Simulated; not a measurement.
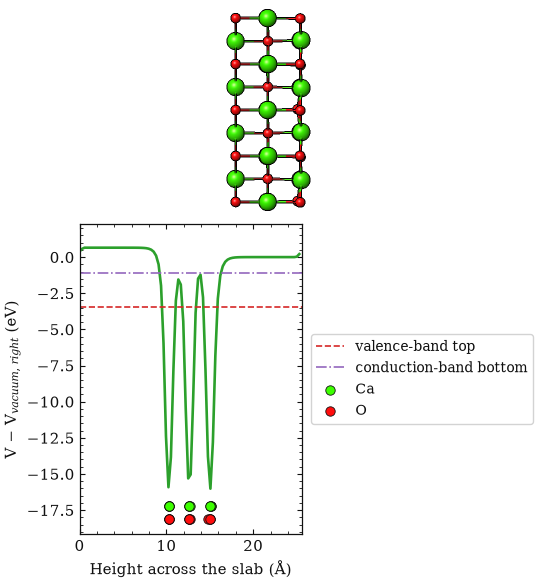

Plane-averaged electrostatic potential energy of an electron across the slab; circles at the bottom mark the heights of the atoms. The structure is drawn too.

System: a (100) slab cut from CaO (Fm-3m), ended by CaO planes, 24 atoms in the cell, the slab at its places in the relaxed adsorbed structure.

```
Ca O
1.0
     6.76470    0.00000    0.00000
     0.00000    6.76470    0.00000
     0.00000    0.00000   25.59136
Ca O
12 12
Direct
  0.25000 0.25000 0.31261
  0.25000 0.75000 0.31261
  0.75000 0.25000 0.31261
  0.75000 0.75000 0.31261
  0.50107 0.50049 0.40394
  0.50083 0.99883 0.40435
  0.99873 0.49966 0.40621
  0.99931 0.00021 0.40472
  0.75609 0.76057 0.50163
  0.75150 0.23945 0.50139
  0.24533 0.75719 0.49923
  0.24653 0.24247 0.49904
  0.50000 0.50000 0.31261
  0.50000 0.00000 0.31261
  0.00000 0.50000 0.31261
  0.00000 0.00000 0.31261
  0.75115 0.74816 0.40510
  0.74913 0.25153 0.40597
  0.24913 0.74784 0.40512
  0.25108 0.25207 0.40547
  0.00105 0.00459 0.49841
  0.99919 0.49843 0.49781
  0.50173 0.99130 0.49095
  0.50169 0.51245 0.49932
```

Level of theory: DFT PBE+D3(BJ), scalar-relativistic, plane waves, PAW, no spin polarisation, 2×2×1 k mesh, 420 eV cutoff.

**What are the ionisation potential and the electron affinity of the slab?**

From the vacuum level at the right face the ionisation potential is 3.46 eV and the electron affinity 1.12 eV; at the left face they are 4.12 and 1.77 eV. The slab's gap, their difference before rounding, is 2.35 eV.

**How thick are slab and vacuum?**

The outermost atoms are 4.8 Å apart, which leaves 20.8 Å of vacuum in a cell 25.6 Å high.

**Do the two faces differ, and what does that say about the slab's dipole?**

The vacuum level is 0.65 eV higher at the left than at the right, so the slab carries a dipole along its normal; the ramp in the vacuum, at or near the edge of the plot, is the dipole correction that keeps each side flat.

The atoms aren't at rest in this cell (largest force 1.4 eV/Å), so the relaxed material can differ.

The PBE+D3(BJ) single point behind this (24 atoms in its input) took 17 s (wall time) on 4 threads of Arm Neoverse V1, with a peak memory of 2.6 GiB. Command: `dft run input.yaml --threads 4 --pin off --max-ram 10240MiB --backend cpu --events-out ev --progress --plain --runs-dir out`. The host was shared, and the program was a development build.
